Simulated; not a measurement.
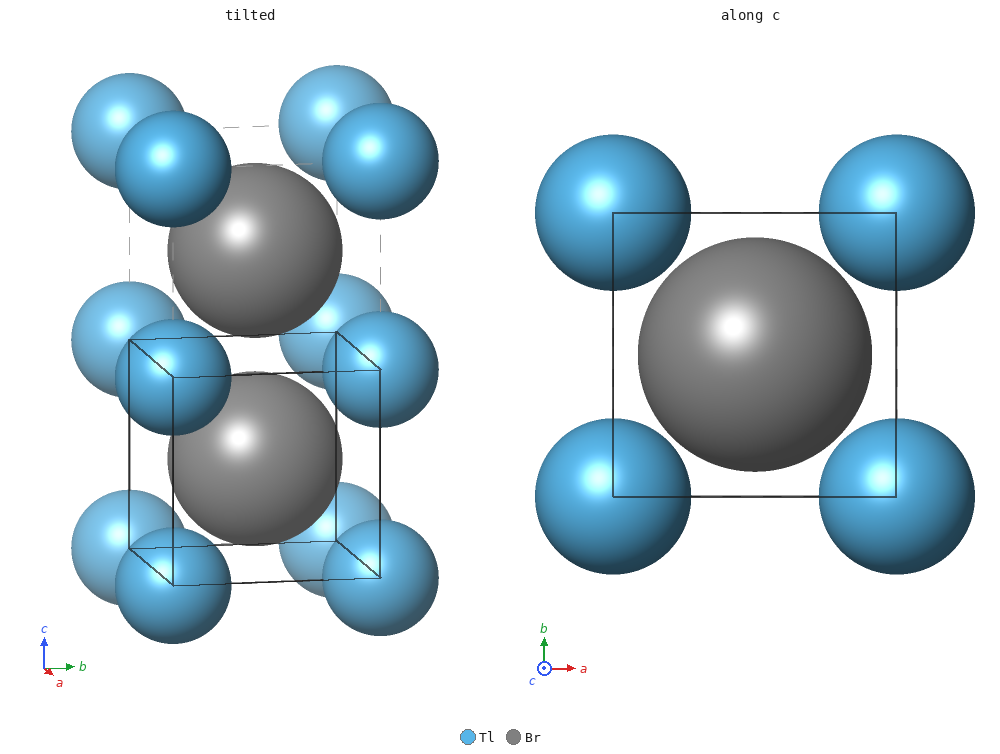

Space-filling drawing of the structure, looking slightly off an axis and along the c axis. Shown are 1×1×2 repeats of the conventional unit cell, one of them outlined in solid lines.

TlBr, space group Pm-3m (No. 221), a = 3.99 Å, b = 3.99 Å, c = 3.99 Å, α = 90.00°, β = 90.00°, γ = 90.00°.

Method used: DFT r2SCAN, scalar-relativistic, plane waves, PAW. It ran with a 500 eV plane-wave basis, Brillouin-zone sampling on an 8×8×8 mesh, Gaussian smearing of 0.02 eV, no spin polarisation.

> Does it come out as a metal, or with a gap?

A semiconductor at this level, with a gap of 2.33 eV.

> What pressure does the calculation give for this cell?

The computed pressure is 0.0 GPa, close to zero.

The cell started as a structure as deposited in the Crystallography Open Database, with elements exchanged, so it need not be a known form of the compound. Earlier steps of the study, as a rule a relaxation of our own, may have changed the cell and positions, so they can lie some per cent off the listed ones. The program was used for an electronic-structure calculation on it.

Run time: the run behind this (2 atoms in its input, 3 SCF iterations) took 5.7 s (wall time) on one thread of Intel Xeon Platinum 8488C (Sapphire Rapids), with a peak memory of 0.5 GiB. The host was shared with other jobs. The program was a development build.
